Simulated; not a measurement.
# H6PbCNCl3 (Pm): band gap by G0W0 on HSE06, part 2 of 2

How far does one-shot GW move the HSE06 gap of H6PbCNCl3 (Pm)?

HSE06, then G0W0 on it, plane waves, PAW. Known limits of the many-body steps: finite bands, screening cutoff and k mesh; no spin-orbit coupling in G0W0.

So far. Step 2 (HSE06 levels on the mesh and at listed points): Over mesh and listed points the gap is 3.322 eV, from k = (-0.500, 0.500, 0.500) to k = (-0.500, 0.450, 0.500). The least direct gap found is 3.330 eV, at k = (-0.500, 0.500, 0.500). On the 4×4×4 mesh alone the same run gives 3.330 eV, so that mesh misses an edge of HSE06: 3.330 − 3.322 = +0.008 eV.

In doubt: masses and optical values from hybrid runs of this build are listed as unsure (step 3), which bears on the screening that GW takes from such a start.

**3. G0W0 on the 2×2×2 mesh**

G0W0 replaces the xc potential by a self-energy built once from the orbitals of the start. Levels are corrected in the window of bands that the input names, at points of the mesh.

This step: G0W0 on HSE06, plane waves, PAW.

Contents of input.yaml:

```yaml
crystal:
  lattice:
    - [5.752832, 0.0, 0.0]
    - [0.0, 5.764671, 0.0]
    - [-0.002604, 0.0, 5.855201]
  atoms:
    - { symbol: H, position: [0.879476, 0.5, 0.790423] }
    - { symbol: H, position: [0.813252, 0.344072, 0.047387] }
    - { symbol: H, position: [0.813252, 0.655928, 0.047387] }
    - { symbol: H, position: [0.229661, 0.354316, 0.978538] }
    - { symbol: H, position: [0.229661, 0.645684, 0.978538] }
    - { symbol: H, position: [0.170957, 0.5, 0.216412] }
    - { symbol: Pb, position: [0.473988, 0.0, 0.483874] }
    - { symbol: C, position: [0.894268, 0.5, 0.976848] }
    - { symbol: "N", position: [0.144932, 0.5, 0.040731] }
    - { symbol: Cl, position: [0.427891, 0.0, 0.975558] }
    - { symbol: Cl, position: [0.429192, 0.5, 0.520036] }
    - { symbol: Cl, position: [0.971826, 0.0, 0.43966] }
kpoints:
  mp_grid: { grid: [2, 2, 2] }
hamiltonian:
  xc: hse06
scf:
  occupations: { method: fixed }
gw:
  n_empty_bands: 414
  ecut_chi: 96
  qp_bands: [v4, c4]
  qp_kpoints: band_edges
  screening: { model: contour_deformation }
```

Run with:

```console
> dft run input.yaml --threads 3 --pin off --max-ram 92160MiB --backend cuda --events-out ev --progress --plain --runs-dir out --devices 1 --max-vram 13GiB
```

Numbers of over 12 decimals in the logs are rounded to 6 here.

What it wrote:

```text
exact exchange: scf.exx.singularity resolves to wigner_seitz, which cuts the screened interaction at the faces of the exchange supercell's Wigner-Seitz cell, so that each pair interacts once, at the shortest of its separations (the periodic images that this leaves out come, for a point-like exchange hole, to about 0.001 eV on a filled level). The cut falls within the interaction's reach, and what an exchange supercel [...]
GPUs: using 1 of 1 available (devices: 1).
[...]
GPU FFT provider: cuFFT
GPU libraries: cuBLAS 13.8.2, cuFFT 12.4.0, cuSOLVER 12.3.4
Crystal: 12 atoms, lattice volume = 194.177 Å³
Basis set: ecut = 420 eV, 3807 PW (Γ)
Bands: 37, of which v1, the nominal top of the filled ones, is band 25 counted from 1 (24 counted from 0)
Symmetry: 2 space group operations
[...]
k-points: 8
[...]
GPU buffer pool allocated for 64000 grid points (all kernels)
[...]
SCF iter   1: F=—  HF=-15882.082585 eV  |F-HF|=—  |Δ(HF+E_count)|=         —  Δρ=3.61e-3  dr2=3.22e-2  ethr=1.77e-3  ⟨swp⟩=9.9  Hψ=1555  notcnv=0
[...]
SCF iter   3: F=-15882.073921 eV  HF=-15882.073914 eV  |F-HF|=7.67e-6  |Δ(HF+E_count)|=   6.89e-4  Δρ=6.31e-4  dr2=4.96e-4  ethr=6.60e-6  ⟨swp⟩=3.0  Hψ=775  notcnv=0
SCF 1 stopped early in 3 iterations: F = -15882.073921 eV  dr2 = 4.96e-4
[...]
GPU FFT provider: cuFFT
GPU libraries: cuBLAS 13.8.2, cuFFT 12.4.0, cuSOLVER 12.3.4
[...]
GPU buffer pool allocated for 64000 grid points (all kernels)
[...]
Frozen-core exchange: fock
SCF iter   1: F=—  HF=-15887.922014 eV  |F-HF|=—  |Δ(HF+E_count)|=         —  Δρ=4.75e-3  dr2=3.55e-2  ethr=9.91e-6  ⟨swp⟩=8.4  Hψ=1518  notcnv=0
[...]
SCF iter   5: F=-15887.918537 eV  HF=-15887.918543 eV  |F-HF|=5.81e-6  |Δ(HF+E_count)|=   7.49e-5  Δρ=5.86e-5  dr2=8.53e-6  ethr=3.12e-8  ⟨swp⟩=5.6  Hψ=981  notcnv=0
SCF 2 stopped early in 5 iterations: F = -15887.918537 eV  dr2 = 8.53e-6
hybrid outer 1: dexx = +1.029e-2 eV, tail = 3.80e-5 eV
GPU FFT provider: cuFFT
GPU libraries: cuBLAS 13.8.2, cuFFT 12.4.0, cuSOLVER 12.3.4
GPU buffer pool allocated for 64000 grid points (all kernels)
[...]
Frozen-core exchange: fock
SCF iter   1: F=—  HF=-15887.918444 eV  |F-HF|=—  |Δ(HF+E_count)|=         —  Δρ=2.40e-5  dr2=7.65e-7  ethr=3.80e-7  ⟨swp⟩=4.2  Hψ=719  notcnv=0
[...]
SCF iter   3: F=-15887.918444 eV  HF=-15887.918444 eV  |F-HF|=3.81e-9  |Δ(HF+E_count)|=   3.72e-8  Δρ=4.54e-6  dr2=1.23e-8  ethr=1.91e-11  ⟨swp⟩=2.4  Hψ=1451  notcnv=0
SCF 3 converged in 3 iterations: F = -15887.918444 eV  dr2 = 1.23e-8
[...]
NSCF: frozen V_eff on 8 k-points
Exchange-term sweep: 0 of 8 (spin, k) points
Exchange-term sweep: 1 of 8 (spin, k) points
Exchange-term sweep: 2 of 8 (spin, k) points
Exchange-term sweep: 3 of 8 (spin, k) points
Exchange-term sweep: 4 of 8 (spin, k) points
Exchange-term sweep: 5 of 8 (spin, k) points
Exchange-term sweep: 6 of 8 (spin, k) points
Exchange-term sweep: 7 of 8 (spin, k) points
Exchange-term sweep: 8 of 8 (spin, k) points
G₀W₀ screening: q 1/8
[... further progress lines ...]
[...]
Free energy (F): -15887.918444 eV
Frozen-core exchange: fock
[...]
Internal energy: -15887.918444 eV  (E = F + TS)
E sigma→0 (E₀):  -15887.918444 eV
Fermi energy:    1.152507 eV
[...]
--- Band table (eV; the first three rows and the last of 8) ---
  k-point 0: bands = [... 21 lower, -1.0729, -0.9322, -0.5879, -0.5594, 6.6051, 7.6087, 7.7917, 8.2372, ... 4 higher]
  k-point 1: bands = [... 21 lower, -0.8916, -0.8511, -0.6026, -0.3169, 5.2448, 7.4927, 7.6914, 8.0444, ... 4 higher]
  k-point 2: bands = [... 21 lower, -0.9473, -0.7681, -0.5878, -0.2552, 5.3829, 7.2371, 7.8549, 8.0599, ... 4 higher]
  k-point 7: bands = [... 21 lower, -0.9119, -0.4214, -0.4072, 1.1525, 4.5237, 4.5506, 4.7794, 8.0780, ... 4 higher]
  guard bands above this table: 4 of the run's 37 bands. The solve was not asked for them (output.publish_guard_bands: true or output.eigenvalues: true publishes all)
--- G₀W₀: contour deformation, 6 samples at zero and on the imaginary axis and 1 off it, 8 q-points, 414 empty bands' worth ---
  eigenvalues of the whole cell's RPA ε∞ on this k-mesh (on a slab, of 1 + 4πα/V) = 3.5008, 3.6794, 3.9811; static W/v taken at q = 0 is 0.268743
  gw.qp_kpoints: band_edges: 8 of 8 stored k-points solved, in 1 pass; an edge of the gap read off the rows below is read off those points alone
    ik  band        ε_KS         Σx   Σc(E_QP)       V_xc       Z   E_QP_lin       E_QP  E_QP is
     0    22     -1.0729   -20.5040     2.8572   -17.0344  0.7704    -1.6922    -1.6852  root
     0    23     -0.9322   -20.4777     2.8421   -17.0194  0.7697    -1.5556    -1.5484  root
     0    24     -0.5879   -20.4158     2.8782   -16.9064  0.7669    -1.2270    -1.2192  root
     0    25     -0.5594   -20.4287     2.8757   -16.9279  0.7666    -1.1921    -1.1845  root
     0    26      6.6051    -3.9554    -3.2588    -7.4995  0.8392     6.8915     6.8904  root
     0    27      7.6087    -7.9479    -3.6121   -12.0673  0.7971     8.1216     8.1160  root
     0    28      7.7917    -7.8462    -3.6569   -12.0223  0.7962     8.3167     8.3110  root
     0    29      8.2372    -6.2442    -3.4971   -10.1823  0.8095     8.6809     8.6782  root
     1    22     -0.8916   -20.6061     2.8602   -17.1290  0.7706    -1.5155    -1.5084  root
     1    23     -0.8511   -20.0840     2.8094   -16.6341  0.7678    -1.4996    -1.4915  root
     1    24     -0.6026   -20.3696     2.8763   -16.8604  0.7668    -1.2433    -1.2355  root
     1    25     -0.3169   -20.7097     2.2569   -17.9029  0.7817    -0.8719    -0.8669  root
     1    26      5.2448    -8.3357    -3.3950   -12.2920  0.8121     5.8109     5.8061  root
     1    27      7.4927    -8.4691    -3.6065   -12.6295  0.7953     8.0525     8.0466  root
     1    28      7.6914    -6.4213    -3.4791   -10.3577  0.8117     8.1525     8.1488  root
     1    29      8.0444    -4.6975    -3.4251    -8.5629  0.8305     8.4872     8.4847  root
     2    22     -0.9473   -20.6851     2.8652   -17.2034  0.7720    -1.5708    -1.5638  root
     2    23     -0.7681   -20.0737     2.8644   -16.5546  0.7676    -1.4312    -1.4227  root
     2    24     -0.5878   -20.4039     2.8700   -16.9074  0.7668    -1.2219    -1.2143  root
     2    25     -0.2552   -20.8152     2.1660   -18.1115  0.7830    -0.7977    -0.7930  root
     2    26      5.3829    -8.4083    -3.4196   -12.4064  0.8119     5.9665     5.9614  root
     2    27      7.2371    -8.1622    -3.5463   -12.2339  0.7996     7.7679     7.7625  root
     2    28      7.8549    -8.6993    -3.6579   -12.9282  0.7906     8.4314     8.4260  root
     2    29      8.0599    -4.4040    -3.3861    -8.2084  0.8325     8.4806     8.4782  root
     3    22     -0.9323   -20.3908     2.8360   -16.9250  0.7711    -1.5694    -1.5620  root
     3    23     -0.7377   -20.2946     2.8327   -16.8198  0.7702    -1.3877    -1.3798  root
     3    24     -0.7350   -20.0815     2.8377   -16.5967  0.7681    -1.3904    -1.3821  root
     3    25      0.3473   -20.6248     1.8109   -18.2893  0.7908    -0.1814    -0.1773  root
     3    26      4.8927    -7.8866    -3.3481   -11.7597  0.8158     5.4217     5.4177  root
     3    27      4.9831    -7.8650    -3.3624   -11.7624  0.8161     5.5222     5.5181  root
     3    28      7.5204    -8.4740    -3.5646   -12.5887  0.7953     8.0768     8.0704  root
     3    29      8.5143    -4.8101    -3.6041    -8.9719  0.8299     9.0764     9.0720  root
     4    22     -0.9722   -20.7086     2.8466   -17.2477  0.7729    -1.5935    -1.5866  root
     4    23     -0.7060   -20.1945     2.9029   -16.6266  0.7663    -1.3799    -1.3710  root
     4    24     -0.6777   -20.2282     2.8971   -16.6787  0.7662    -1.3386    -1.3301  root
     4    25      0.1347   -20.8163     2.1391   -18.1453  0.7819    -0.4019    -0.3972  root
     4    26      5.4168    -8.3708    -3.3942   -12.3433  0.8132     6.0002     5.9951  root
     4    27      6.9681    -4.9682    -3.4658    -8.8603  0.8327     7.3969     7.3944  root
     4    28      7.4233    -8.1596    -3.5944   -12.2943  0.7976     7.9693     7.9636  root
     4    29      7.4425    -8.3647    -3.6109   -12.5325  0.7962     8.0050     7.9993  root
[...]
6    26      4.9384    -7.8135    -3.3645   -11.7122  0.8168     5.4767     5.4726  root
     6    27      5.0889    -7.8859    -3.3616   -11.7910  0.8167     5.6367     5.6324  root
     6    28      7.0593    -8.4598    -3.5370   -12.5469  0.7991     7.6156     7.6095  root
     6    29      8.1296    -5.5029    -3.5965    -9.6667  0.8286     8.7014     8.6969  root
     7    22     -0.9119   -20.6959     2.8352   -17.2475  0.7727    -1.5318    -1.5251  root
     7    23     -0.4214   -20.7274     2.8528   -17.2609  0.7692    -1.0422    -1.0352  root
     7    24     -0.4072   -20.7431     2.8502   -17.2745  0.7695    -1.0329    -1.0257  root
     7    25      1.1525   -20.5482     1.5311   -18.5055  0.7958     0.6372     0.6409  root
     7    26      4.5237    -7.3118    -3.3241   -11.1256  0.8198     5.0168     5.0134  root
     7    27      4.5506    -7.2497    -3.3288   -11.0723  0.8206     5.0477     5.0443  root
     7    28      4.7794    -7.4468    -3.3181   -11.2649  0.8203     5.2830     5.2795  root
     7    29      8.0780    -3.9193    -3.4390    -7.8056  0.8352     8.5281     8.5254  root
```

It took 43 s on 1 × NVIDIA H100 80GB HBM3 (shared by 6 runs) with 3 threads of AMD EPYC 7R13 (Zen 3), shared host; peak memory 1.7 GiB; 58 s of CPU time.

Numbers from this step:

| Property | Result |
| --- | --- |
| bands summed | 439 |
| RPA ε∞ on this mesh (eigenvalues) | 3.501, 3.679, 3.981 |
| plane waves in the screening matrix | 437 |
| q-points in the mesh | 8 |
| G0W0 gap over the corrected points | 4.373 eV |
| k of the valence top | -0.5, -0.5, -0.5 |
| k of the conduction bottom | -0.5, -0.5, -0.5 |
| starting gap on the mesh | 3.371 eV |
| Z at the valence top | 0.7958 |
| Z at the conduction bottom | 0.8198 |
| least direct G0W0 gap over the corrected points | 4.373 eV |

Over all 8 irreducible mesh points the G0W0 gap is 4.373 eV, direct, at k = (-0.500, -0.500, -0.500). The HSE06 gap of this run on the mesh is 3.371 eV. The two states that bound the G0W0 gap lie that far apart at the start, so the correction of the gap is 4.373 − 3.371 = +1.002 eV. The start of this run differs from the step before in mesh (4×4×4 and 2×2×2).

Labels follow the order of the start: v1 is the top filled band, c1 the lowest empty one; levels that stay degenerate share a row, the window can cut a multiplet, doubted levels are not marked in this list, bands outside the window were not corrected, and the list may be a part of the corrected levels. Levels before and after the correction, in eV, zero at the valence-band top of each column:

```
       conduction bottom  valence top
HSE06               3.37         0.00
 G0W0               4.37         0.00
```

```
                     level  occupation  energy (eV)
HSE06  (-0.5 -0.5 -0.5) v4           2       -2.064
HSE06  (-0.5 -0.5 -0.5) v3           2       -1.574
HSE06  (-0.5 -0.5 -0.5) v2           2       -1.560
HSE06  (-0.5 -0.5 -0.5) v1           2        0.000
HSE06  (-0.5 -0.5 -0.5) c1           0        3.371
HSE06  (-0.5 -0.5 -0.5) c2           0        3.398
HSE06  (-0.5 -0.5 -0.5) c3           0        3.627
HSE06  (-0.5 -0.5 -0.5) c4           0        6.926
 G0W0  (-0.5 -0.5 -0.5) v4           2       -2.166
 G0W0  (-0.5 -0.5 -0.5) v3           2       -1.676
 G0W0  (-0.5 -0.5 -0.5) v2           2       -1.667
 G0W0  (-0.5 -0.5 -0.5) v1           2        0.000
 G0W0  (-0.5 -0.5 -0.5) c1           0        4.373
 G0W0  (-0.5 -0.5 -0.5) c2           0        4.403
 G0W0  (-0.5 -0.5 -0.5) c3           0        4.639
 G0W0  (-0.5 -0.5 -0.5) c4           0        7.885
```

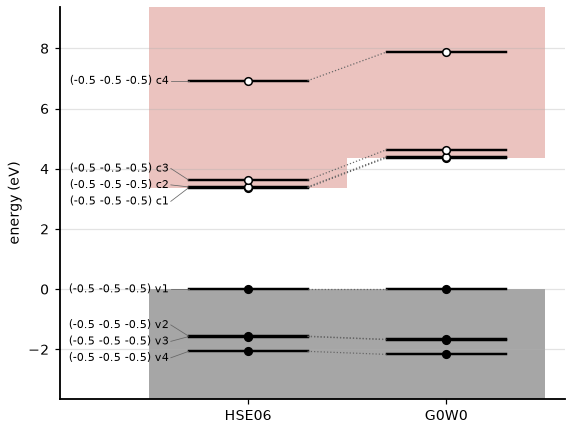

Levels before and after the correction. Shaded: valence and conduction bands. Filled marks are occupied levels, open marks empty ones.

The parts of the quasiparticle energy for the two states that bound the G0W0 gap, in eV on the run's own scale (QP = start + Σx + Σc − Vxc, with Σc at the quasiparticle energy):

```
             edge                         k  band  start       Σx      Σc      Vxc      Z     QP
      valence top  (-0.500, -0.500, -0.500)    25  1.153  −20.548   1.531  −18.506  0.796  0.641
conduction bottom  (-0.500, -0.500, -0.500)    26  4.524   −7.312  −3.324  −11.126  0.820  5.013
```

For a hybrid start, Vxc holds its share of exact exchange.

**4. Side by side**

Each gap is the least one over the points named; times are wall times on shared hosts, not benchmarks. A G0W0 time includes the run's own self-consistent start. Runs with listed points see these and the mesh alone, so an edge that moves elsewhere is missed. Symmetry makes (-0.500, 0.500, 0.500) and (-0.500, -0.500, -0.500) one point.

```
     level   mesh       files, cutoff  bands summed, screening                         points  gap (eV)               valence top         conduction bottom  least direct gap (eV)  time
     HSE06  4×4×4  soft_2 PAW, 420 eV                        -         mesh and listed points     3.322    (-0.500, 0.500, 0.500)    (-0.500, 0.450, 0.500)                  3.330  42 s
G0W0@HSE06  2×2×2  soft_2 PAW, 420 eV               439, 96 eV  all 8 irreducible mesh points     4.373  (-0.500, -0.500, -0.500)  (-0.500, -0.500, -0.500)                  4.373  43 s
```

**5. Results**

| Item | Value |
| --- | --- |
| HSE06 gap over mesh and listed points | 3.322 eV, from k = (-0.500, 0.500, 0.500) to k = (-0.500, 0.450, 0.500) |
| G0W0@HSE06 gap over all 8 irreducible mesh points | 4.373 eV, direct, at k = (-0.500, -0.500, -0.500) |
| GW settings | 2×2×2 mesh, 414 empty bands, screening to 96 eV |
| known limits | finite bands, screening cutoff and k mesh; no spin-orbit coupling in G0W0 |

Over all 8 irreducible mesh points the G0W0 gap is 4.373 eV, direct, at k = (-0.500, -0.500, -0.500). The HSE06 gap of this run on the mesh is 3.371 eV. The two states that bound the G0W0 gap lie that far apart at the start, so the correction of the gap is 4.373 − 3.371 = +1.002 eV. The valence state moves by 0.641 − 1.153 = −0.512 eV and the conduction state by 5.013 − 4.524 = +0.489 eV, on the run's own scale; how far single levels stand from their limit in bands is not shown. Over mesh and listed points, HSE06 puts the conduction bottom at k = (-0.500, 0.450, 0.500), where no G0W0 correction was computed. The G0W0 gap over the whole zone is therefore not known from this run; at its settings it can only be equal to or under the 4.373 eV found, and no correction is carried over from another point. For the start itself the gap is 3.322 eV over mesh and listed points and 3.371 eV on the mesh of the G0W0 run, in runs that differ in mesh (4×4×4 and 2×2×2). No second run with other bands and screening cutoff is shown, so the distance to the basis limit is not known. On another start, G0W0@r2SCAN runs of this series (2×2×2 mesh, soft_2 PAW; not shown as steps) give 4.037 eV with 171 bands and 48 eV, 4.165 eV with 439 bands and 96 eV and 4.316 eV with 917 bands and 160 eV. G0W0 on other starts in this series, not shown as steps and not all at these settings: 4.165 eV on r2SCAN (2×2×2, soft_2 PAW, 439 bands, 96 eV) and 3.719 eV on LDA (2×2×2, soft_2 PAW, 439 bands, 96 eV). Two runs of this series at another level, not shown as steps, test spin-orbit coupling. r2SCAN+SOC against r2SCAN: 1.709 − 2.943 = −1.234 eV, with the same mesh, set of files (read in its fully relativistic form for the spin-orbit run) and cutoff, and both edges at the same k points. The spin-orbit run sees mesh and listed points alone, so its gap is an upper bound: the coupling can move an edge off these points, the more so as this crystal has no centre of inversion, and the change over the zone, its sign included where it is small, is not known. What spin-orbit coupling does to the G0W0 levels was not computed, so no sum with the G0W0 gap is formed. The G0W0 runs are scalar-relativistic. No pair of G0W0 runs that differ in the mesh alone is shown (2×2×2 is a supercell whose nearest images lie 12 Å apart), so the error from the mesh is not known here. G0W0 is shown with one set of atomic data (soft_2 PAW), so the error from the files is not known here.

[Paths, hosts, dates, memory and timing lines, banners, echoed tables and standing remarks are left out of the program output.]

[Logs are printed without paths, hosts, clocks, repeated set-up lines and the standing remarks that a program may print on its own settings, such as how far it seeks lower states.]

[Runs of the session that timed out or met a known fault of the program may be left out.]

[Cells called generated may have been cut or substituted from an entry of the Crystallography Open Database or the Materials Project.]

[Hosts, paths, dates, database ids (printed as entryN), source tags and the programs' standing remarks are cut or masked in the printed files.]

[Where an RPA ε∞ is given, it is that of the G0W0 mesh and is not shown converged in it. Names of k-points follow the symmetry that the program found, which can be lower than the space group named. Band edges on a path are those of the sampled points; other points can move an edge, and change direct to indirect where valleys lie close.]

[Hybrid gaps are those of their k-mesh and are not shown converged in it.]
